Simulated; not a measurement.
## Single-point calculation of LiBH2TeS

The run: single-point calculation of LiBH2TeS. Method and program: RKS wB97M-V/def2-TZVPP.

The geometry comes from this level: PBE0-D4/def2-TZVP.

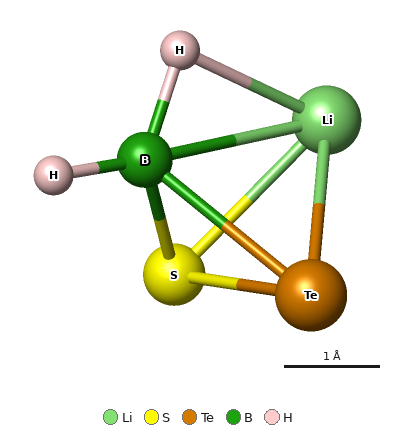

The input geometry (ball-and-stick view, seen at a tilt). Sticks mark near contacts.

## Input
```yaml
crystal:
  periodic: [false, false, false]
  atoms:
    - {symbol: Li, position_ang: [-0.816931, 0.613563, 1.486102]}
    - {symbol: S, position_ang: [-1.161941, 0.650073, -0.775143]}
    - {symbol: Te, position_ang: [0.970469, 1.608538, -0.115876]}
    - {symbol: B, position_ang: [0.195152, -0.569860, -0.277117]}
    - {symbol: H, position_ang: [0.734879, -1.198015, -1.132486]}
    - {symbol: H, position_ang: [0.078372, -1.104299, 0.814519]}
basis:
  gaussian: {orbitals: def2-TZVPP}
hamiltonian: {xc: {name: wB97M-V}}
```

Launched with:
```bash
dft run in.yaml --threads 2 --pin off --events-out ev --progress --plain --max-ram 4352MiB
```

## Log
```
Functional definition: wB97M-V
  name "wB97M-V"
  cite "Mardirossian & Head-Gordon, J. Chem. Phys. 144, 214110 (2016) doi:10.1063/1.4952647"
  cite "Becke, J. Chem. Phys. 107, 8554 (1997) doi:10.1063/1.475007"
  cite "Vydrov & Van Voorhis, J. Chem. Phys. 133, 244103 (2010) doi:10.1063/1.3521275"
  # Of w^i u^j: cxij and so on, Table III.
  parameter omega = 0.3/bohr
  parameter cx = 0.15
  parameter cx01 = 1.007
  parameter cx10 = 0.259
  parameter css00 = 0.443
  parameter css04 = -1.437
  parameter css10 = -4.535
  parameter css20 = -3.390
  parameter css43 = 4.278
  parameter cos00 = 1.000
  parameter cos10 = 1.358
  parameter cos20 = 2.924
  parameter cos21 = -8.812
  parameter cos60 = -1.390
  parameter cos61 = 9.142
  parameter b = 6.0
  parameter c = 0.01
  gx(w, u) = 1 - cx + cx01*u + cx10*w
  gss(w, u) = css00 + css04*u^4 + css10*w + css20*w^2 + css43*w^4*u^3
  gos(w, u) = cos00 + cos10*w + (cos20 + cos21*u)*w^2 + (cos60 + cos61*u)*w^6
  exchange = spin_sum(e_x_unif_sr(omega)*gx(b97_w, b97_u_x)) + cx*exact_x_sr(omega) + exact_x_lr(omega)
  correlation = spin_sum(e_c_pw_mod_same_spin*gss(b97_w, b97_u_same))
      + integral(e_c_pw_mod_opposite_spin*gos(b97_w_opposite, b97_u_opposite)) + vv10(b, c)
1134 factors; their error is unknown
274 factors; integrals over basis functions are off by at most 2.1e-5 eV
mean field evaluation 1: about -19041.8502 eV, gradient 2.1e1 eV
mean field evaluation 2: about -19042.3347 eV, gradient 2.0e1 eV
mean field evaluation 4: about -19043.2555 eV, gradient 8.9e-1 eV
mean field evaluation 8: about -19043.2603 eV, gradient 3.1e-2 eV
mean field evaluation 16: about -19043.2965 eV, gradient 4.5e-4 eV
mean field -19043.29648602 eV, -699.8282378513 hartree, gradient 5.8e-5 eV, S^2 0.000000; 0 other end points of the search recorded, 0 dependent functions left out
reference -19043.29653808 eV, -699.8282397644 hartree; 25, 25 occupied and 145, 145 virtual orbitals, 1134 factors
Total energy: -19043.29653808 eV, -699.8282397644 hartree
```

## Key numbers

```json
{"quantity": "outcome", "value": "converged"}
{"quantity": "total energy", "value": "−19043.2965 eV"}
{"quantity": "SCF solution under orbital rotations", "value": "stable"}
{"quantity": "hardware", "value": "2 threads of Arm Neoverse V1, 95 GiB of memory available, shared host"}
{"quantity": "wall time", "value": "14 s (CPU time 26 s)"}
{"quantity": "peak memory", "value": "0.4 GiB"}
```
